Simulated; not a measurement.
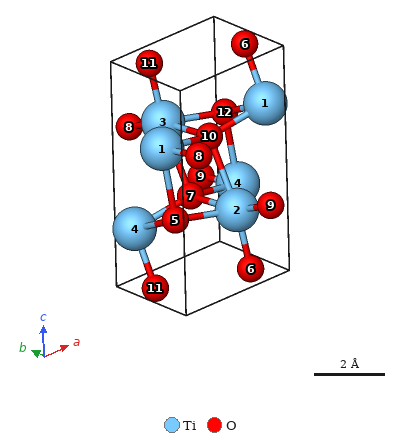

*The structure as given in the input (ball-and-stick view of the reduced cell, seen slightly off an axis; atoms are numbered from 1 in the order of the input). An atom can appear more than once, as a periodic image.*

TiO₂: geometry relaxation (part 1 of 2)

- system: TiO₂ (I4/m, 12 atoms in the cell)
- method: DFT r2SCAN, scalar-relativistic, plane waves, PAW, no spin polarisation

The structure derives from a Materials Project entry. It belongs to a series of runs on one base structure; here: the database's cell, atoms relaxed. Figures and captions count atoms from 1; the log counts them from 0 in places.

Input file:
```yaml
crystal:
  lattice:
    - [-4.3507577183, 4.3507577183, 1.8875555959]
    - [4.3507577183, -4.3507577183, 1.8875555959]
    - [4.3507577183, 4.3507577183, -1.8875555959]
  atoms:
    - { symbol: Ti, position: [0.2922817, 0.00285525, 0.29513695] }
    - { symbol: Ti, position: [0.00285525, 0.7077183, 0.71057354] }
    - { symbol: Ti, position: [0.99714475, 0.2922817, 0.28942646] }
    - { symbol: Ti, position: [0.7077183, 0.99714475, 0.70486305] }
    - { symbol: O, position: [0.49886382, 0.15078472, 0.64964854] }
    - { symbol: O, position: [0.16166201, 0.8403974, 0.00205942] }
    - { symbol: O, position: [0.15078471, 0.50113618, 0.65192089] }
    - { symbol: O, position: [0.15960259, 0.16166201, 0.32126461] }
    - { symbol: O, position: [0.8403974, 0.83833799, 0.67873539] }
    - { symbol: O, position: [0.84921528, 0.49886382, 0.34807911] }
    - { symbol: O, position: [0.83833799, 0.15960259, 0.99794058] }
    - { symbol: O, position: [0.50113618, 0.84921529, 0.35035146] }
basis:
  ecutwfc: 500
kpoints:
  mp_grid: { grid: [8, 8, 8] }
hamiltonian:
  xc: r2scan
scf:
  occupations: { method: gaussian, width: 0.02 }
output:
  forces: true
  stress: true
  eigenvalues: true
relax:
  adjacent_minimum: "off"
  f_tol: 0.01
  max_steps: 40
```

Machine: 2 threads of Arm Neoverse V1, 24 GiB of memory available, shared host.

Run as:
```bash
dft run input.yaml --threads 2 --pin off --max-ram 5120MiB --backend cpu --events-out ev --progress --plain --runs-dir out
```

What the program printed:
```
Warning: output.stress: scf.convergence.dr2_threshold = 1e-7 eV (the SCF's general default) is looser than the 1.2e-9 eV advised for a printed stress (1e-10 eV for each atom of the cell: 12). What an SCF threshold leaves in a stress goes as its square root, and in the free energy as the threshold itself, and one threshold admits the most on a small cell: of the crystals measured, under no hybrid functional and no lock of the moments, on runs that ended without the residual-converged pass, on stresses that held no estimate of that error, the worst erred by over 100 MPa in a component at 1e-7 eV an atom and by under 5 at 1e-10. Every solve of this run answers to scf.convergence.dr2_threshold, and the tensor of one is reported: a single SCF on the reported geometry and on this run's grids (its basis.xc_grid and basis.ecutrho_ratio typed), with scf.convergence.dr2_threshold at 1.2e-9 eV or tighter, prints it and tightens no other solve. Else set scf.convergence.dr2_threshold to 1.2e-9 eV or tighter. The threshold is an SCF's pass mark: one that does not reach it within its budget of iterations ends unconverged, or closes short of it on a stop that the run arms, and scf.convergence.dr2_threshold's page says what that costs each kind of run
Engine: dft, aarch64-unknown-linux-gnu
Pseudopotentials: kind: paw
Pseudopotential: Ti, paw, valence charge 12, recommended cutoff 500 eV (meta_gga), Ti.paw
Pseudopotential: O, paw, valence charge 6, recommended cutoff 500 eV (meta_gga), O.paw
Functional definition: r2SCAN
  parameter k0 = 0.174
  parameter k1 = 0.065
  parameter a1 = 4.9479
  exchange = r2scan_x(k0 = k0, k1 = k1, a1 = a1)
  correlation = r2scan_c
Crystal: 12 atoms, lattice volume = 142.919 Å³
Basis set: ecut = 500 eV, 3623 PW (Γ), exchange–correlation on 192×192×192 points (64 copies of the dense FFT grid, shifted against one another)
Bands: 60, of which v1, the nominal top of the filled ones, is band 48 counted from 1 (47 counted from 0)
Symmetry: 8 space group operations
Space group: I4/m (ITA 87), of the structure as read, at distance tolerance 5.2e-5 Å
k-points: 78 of 512
Non-local potential: Ti, projectors of the file, l = 0: 3, l = 1: 2, l = 2: 3, l = 3: 1
Non-local potential: O, projectors of the file, l = 0: 2, l = 1: 2, l = 2: 1
PAW form: soft (Blöchl's): semilocal exchange-correlation on the pseudo side does not see the compensation charge
PAW frozen core: Ti, regenerated for the run's functional (the file was generated under x = pbe(κ = 0.804, μ = 0.2195149727645171), c = pbe(β = 0.06672455060314922))
PAW frozen core: O, regenerated for the run's functional (the file was generated under x = pbe(κ = 0.804, μ = 0.2195149727645171), c = pbe(β = 0.06672455060314922))
PAW one-centre angular grid: Ti, 590 points (default); XC on 160 Gauss nodes
PAW one-centre angular grid: O, 302 points (default); XC on 160 Gauss nodes
Initial density: superposition of atomic densities (neutral atoms: chi_scale 0, normalization atom), corrected by the library's trained network
Initial wavefunctions: pseudopotential atomic-orbital guess
Functional: x = r2scan, c = r2scan; τ floored in thin density (d = 2e-4 eV/Å³)
SCF iter   1: F=—  HF=-14584.712242 eV  |F-HF|=—  |Δ(HF+E_count)|=         —  Δρ=2.30e-2  dr2=8.78e-1  dr2_τ=7.35e-1  ethr=1.77e-3  ⟨swp⟩=5.1  Hψ=17624  notcnv=0  defer=26
preconditioner: auto → Resta (q_TF=auto, 2.553 Å⁻¹)  ε∞=6.2  [insulator: Δε(μ)=2.443 eV  Ē_g=10.857 eV  σ=0.020 eV  W_gap=1.00  n_scr=44 (ndim 8)  ℏωp=24.8 eV  f_vac=0.123  D(μ)=0.00/eV (n_scr^D=0)  ε∞_Penn≈6.2]
SCF iter   2: F=—  HF=-14584.804989 eV  |F-HF|=—  |Δ(HF+E_count)|=   9.27e-2  Δρ=1.19e-2  dr2=1.15e-1  dr2_τ=5.08e-2  ethr=9.14e-4  ⟨swp⟩=2.8  Hψ=9292  notcnv=0  defer=427
SCF iter   3: F=—  HF=-14584.790057 eV  |F-HF|=—  |Δ(HF+E_count)|=   1.49e-2  Δρ=3.73e-3  dr2=1.12e-2  dr2_τ=1.11e-3  ethr=1.20e-4  ⟨swp⟩=2.0  Hψ=6946  notcnv=0  defer=427
SCF iter   4: F=—  HF=-14584.790051 eV  |F-HF|=—  |Δ(HF+E_count)|=   6.20e-6  Δρ=1.21e-3  dr2=1.26e-3  dr2_τ=2.78e-4  ethr=1.17e-5  ⟨swp⟩=2.0  Hψ=6634  notcnv=0  defer=427
SCF iter   5: F=—  HF=-14584.790279 eV  |F-HF|=—  |Δ(HF+E_count)|=   2.28e-4  Δρ=3.27e-4  dr2=1.20e-4  dr2_τ=2.58e-5  ethr=1.31e-6  ⟨swp⟩=2.0  Hψ=7094  notcnv=0  defer=427
SCF iter   6: F=—  HF=-14584.790312 eV  |F-HF|=—  |Δ(HF+E_count)|=   3.28e-5  Δρ=1.15e-4  dr2=2.17e-5  dr2_τ=1.49e-6  ethr=1.25e-7  ⟨swp⟩=2.0  Hψ=6280  notcnv=0  defer=427
SCF iter   7: F=-14584.790319 eV  HF=-14584.790318 eV  |F-HF|=9.17e-7  |Δ(HF+E_count)|=   6.87e-6  Δρ=2.68e-5  dr2=1.19e-6  dr2_τ=5.96e-8  ethr=2.60e-9  ⟨swp⟩=9.4  Hψ=21638  notcnv=0
SCF 1 converged in 7 iterations: F = -14584.790319 eV  dr2 = 1.19e-6
  greatest PAW one-centre occupation: 1.000 electrons in one spin orbital (limit 2), on the Ti atom at site 3 (counted from 0), in its partial waves of l = 1
relax step   1: F+E_penalty+E_count = -14584.79031930 eV  Δ(F+E_penalty+E_count) = +0.000e0 eV  max|allowed force component| = 3.045e-1 eV/Å  Δτ_max = 0.0000 Å  (7 SCF iters, dr2 threshold 2.50e-6 eV, accepted)
Initial density: handed on by an earlier stage of this run
Initial wavefunctions: those handed on with the density
iter 1 solved again at ethr=9.24e-7 eV; its pass at ethr=3.10e-3 eV (dr2=8.88e-4 eV) is discarded
SCF iter   1: F=—  HF=-14584.791993 eV  |F-HF|=—  |Δ(HF+E_count)|=         —  Δρ=9.90e-4  dr2=8.38e-4  dr2_τ=1.16e-2  ethr=9.24e-7  ⟨swp⟩=2.0  Hψ=13233  notcnv=0  defer=427
preconditioner: auto → Resta (q_TF=auto, 2.553 Å⁻¹)  ε∞=6.6  [insulator: Δε(μ)=2.058 eV  Ē_g=10.471 eV  σ=0.020 eV  W_gap=1.00  n_scr=44 (ndim 8)  ℏωp=24.8 eV  f_vac=0.122  D(μ)=0.00/eV (n_scr^D=0)  ε∞_Penn≈6.6]
SCF iter   2: F=—  HF=-14584.795279 eV  |F-HF|=—  |Δ(HF+E_count)|=   3.29e-3  Δρ=4.40e-4  dr2=1.49e-4  dr2_τ=2.55e-5  ethr=8.73e-7  ⟨swp⟩=2.0  Hψ=7997  notcnv=0  defer=427
SCF iter   3: F=—  HF=-14584.795291 eV  |F-HF|=—  |Δ(HF+E_count)|=   1.27e-5  Δρ=1.95e-4  dr2=3.66e-5  dr2_τ=4.91e-6  ethr=1.55e-7  ⟨swp⟩=2.0  Hψ=5728  notcnv=0  defer=427
SCF iter   4: F=—  HF=-14584.795299 eV  |F-HF|=—  |Δ(HF+E_count)|=   8.02e-6  Δρ=8.35e-5  dr2=9.75e-6  dr2_τ=1.20e-6  ethr=3.81e-8  ⟨swp⟩=2.0  Hψ=6438  notcnv=0  defer=427
SCF iter   5: F=-14584.795300 eV  HF=-14584.795299 eV  |F-HF|=1.18e-6  |Δ(HF+E_count)|=   1.83e-7  Δρ=2.92e-5  dr2=1.12e-6  dr2_τ=9.61e-8  ethr=6.04e-9  ⟨swp⟩=9.0  Hψ=19261  notcnv=0
SCF 2 converged in 5 iterations: F = -14584.795300 eV  dr2 = 1.12e-6
relax step   2: F+E_penalty+E_count = -14584.79530033 eV  Δ(F+E_penalty+E_count) = -4.981e-3 eV  max|allowed force component| = 1.068e-1 eV/Å  Δτ_max = 0.0053 Å  (5 SCF iters, dr2 threshold 5.80e-6 eV, accepted)
SCF iter   1: F=—  HF=-14584.794859 eV  |F-HF|=—  |Δ(HF+E_count)|=         —  Δρ=6.75e-4  dr2=4.21e-4  dr2_τ=6.63e-3  ethr=5.40e-6  ⟨swp⟩=2.0  Hψ=9011  notcnv=0  defer=427
preconditioner: auto → Resta (q_TF=auto, 2.553 Å⁻¹)  ε∞=6.6  [insulator: Δε(μ)=2.083 eV  Ē_g=10.479 eV  σ=0.020 eV  W_gap=1.00  n_scr=44 (ndim 8)  ℏωp=24.8 eV  f_vac=0.122  D(μ)=0.00/eV (n_scr^D=0)  ε∞_Penn≈6.6]
SCF iter   2: F=—  HF=-14584.796349 eV  |F-HF|=—  |Δ(HF+E_count)|=   1.49e-3  Δρ=3.24e-4  dr2=1.07e-4  dr2_τ=1.06e-5  ethr=4.38e-7  ⟨swp⟩=2.0  Hψ=8730  notcnv=0  defer=427
SCF iter   3: F=—  HF=-14584.796349 eV  |F-HF|=—  |Δ(HF+E_count)|=   3.57e-7  Δρ=1.28e-4  dr2=1.90e-5  dr2_τ=3.04e-6  ethr=1.11e-7  ⟨swp⟩=2.0  Hψ=6007  notcnv=0  defer=427
SCF iter   4: F=—  HF=-14584.796353 eV  |F-HF|=—  |Δ(HF+E_count)|=   3.74e-6  Δρ=3.41e-5  dr2=1.47e-6  dr2_τ=1.29e-7  ethr=1.98e-8  ⟨swp⟩=2.0  Hψ=6349  notcnv=0  defer=427
SCF iter   5: F=-14584.796354 eV  HF=-14584.796354 eV  |F-HF|=1.23e-7  |Δ(HF+E_count)|=   1.19e-6  Δρ=1.57e-5  dr2=3.82e-7  dr2_τ=3.46e-8  ethr=7.42e-10  ⟨swp⟩=8.3  Hψ=18340  notcnv=0
SCF 3 converged in 5 iterations: F = -14584.796354 eV  dr2 = 3.82e-7
  greatest PAW one-centre occupation: 1.000 electrons in one spin orbital (limit 2), on the Ti atom at site 2 (counted from 0), in its partial waves of l = 1
relax step   3: F+E_penalty+E_count = -14584.79635449 eV  Δ(F+E_penalty+E_count) = -1.054e-3 eV  max|allowed force component| = 1.362e-2 eV/Å  Δτ_max = 0.0035 Å  (5 SCF iters, dr2 threshold 7.12e-7 eV, accepted)
SCF iter   1: F=—  HF=-14584.796374 eV  |F-HF|=—  |Δ(HF+E_count)|=         —  Δρ=8.87e-5  dr2=6.07e-6  dr2_τ=1.27e-4  ethr=9.71e-8  ⟨swp⟩=2.0  Hψ=8271  notcnv=0
preconditioner: auto → Resta (q_TF=auto, 2.553 Å⁻¹)  ε∞=6.6  [insulator: Δε(μ)=2.082 eV  Ē_g=10.480 eV  σ=0.020 eV  W_gap=1.00  n_scr=44 (ndim 8)  ℏωp=24.8 eV  f_vac=0.122  D(μ)=0.00/eV (n_scr^D=0)  ε∞_Penn≈6.6]
SCF iter   2: F=—  HF=-14584.796384 eV  |F-HF|=—  |Δ(HF+E_count)|=   1.00e-5  Δρ=5.12e-5  dr2=2.50e-6  dr2_τ=2.47e-7  ethr=6.32e-9  ⟨swp⟩=2.0  Hψ=8425  notcnv=0
SCF iter   3: F=—  HF=-14584.796384 eV  |F-HF|=—  |Δ(HF+E_count)|=   3.45e-7  Δρ=2.01e-5  dr2=4.59e-7  dr2_τ=1.00e-7  ethr=2.61e-9  ⟨swp⟩=2.0  Hψ=6439  notcnv=0
SCF iter   4: F=-14584.796384 eV  HF=-14584.796384 eV  |F-HF|=1.55e-8  |Δ(HF+E_count)|=   1.58e-8  Δρ=6.60e-6  dr2=5.29e-8  dr2_τ=7.80e-9  ethr=1.04e-10  ⟨swp⟩=5.8  Hψ=19445  notcnv=0
SCF 4 converged in 4 iterations: F = -14584.796384 eV  dr2 = 5.29e-8
relax step   4: F+E_penalty+E_count = -14584.79638403 eV  Δ(F+E_penalty+E_count) = -2.953e-5 eV  max|allowed force component| = 6.809e-3 eV/Å  Δτ_max = 0.0007 Å  (4 SCF iters, accepted)
iter 1 solved again at ethr=5.52e-11 eV; its pass at ethr=3.10e-3 eV (dr2=5.30e-8 eV) is discarded
SCF iter   1: F=—  HF=-14584.796384 eV  |F-HF|=—  |Δ(HF+E_count)|=         —  Δρ=6.60e-6  dr2=5.29e-8  dr2_τ=7.81e-9  ethr=5.52e-11  ⟨swp⟩=1.0  Hψ=12957  notcnv=0
SCF iter   2: F=-14584.796384 eV  HF=-14584.796384 eV  |F-HF|=1.28e-8  |Δ(HF+E_count)|=   1.97e-8  Δρ=3.70e-6  dr2=1.89e-8  dr2_τ=1.84e-9  ethr=5.52e-11  ⟨swp⟩=4.6  Hψ=14376  notcnv=0
SCF 5 converged in 2 iterations: F = -14584.796384 eV  dr2 = 1.89e-8
```

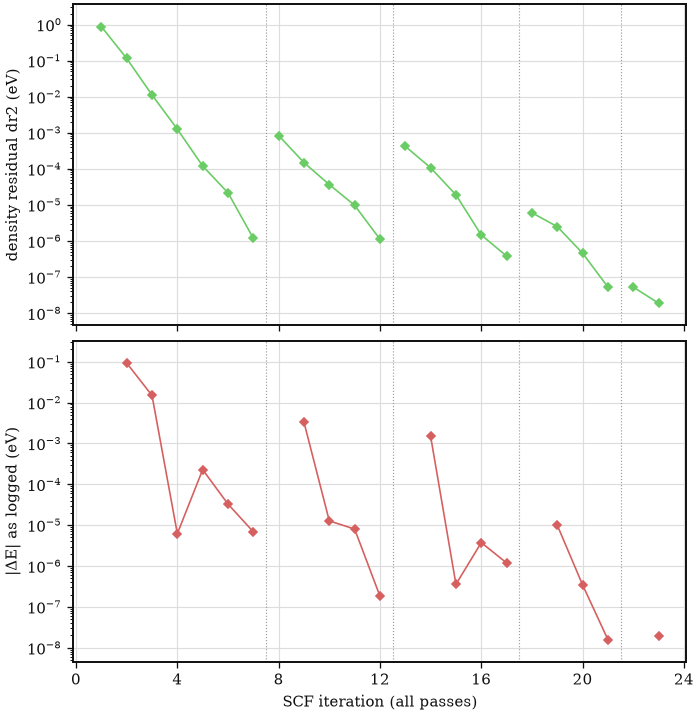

*Convergence of the self-consistent field: density residual dr2 and size of the energy change against the SCF iteration. Dotted lines part the SCF passes that the log prints in full.*

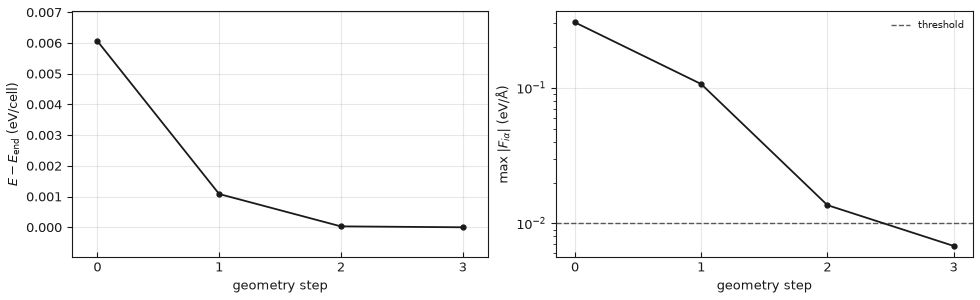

*Progress of the relaxation, step by step (the first geometry is step 0 here and step 1 in the log).*

The largest moves, 0.009 Å, are those of Ti1, Ti2, Ti3 and Ti4. Largest moves by element: Ti 0.009 Å, O 0.007 Å. The cell doesn't change. Among the contacts that change: Ti1–O5 2.211 → 2.222 Å, Ti1–O12 2.256 → 2.264 Å, Ti1–O8 1.801 → 1.793 Å, Ti1–O6 1.814 → 1.809 Å. The space group stays I4/m (No. 87). The energy falls by 6.1 meV per cell of the calculation in 3 geometry steps. The largest force component goes from 0.3 to 0.0068 eV/Å. (Atoms are counted from 1 in the order of the input.)

Run time: the r2SCAN relaxation behind this (12 atoms in its input) took 3.1 min of wall time on 2 threads of Arm Neoverse V1. The machine was shared with other jobs. The program was a development build.
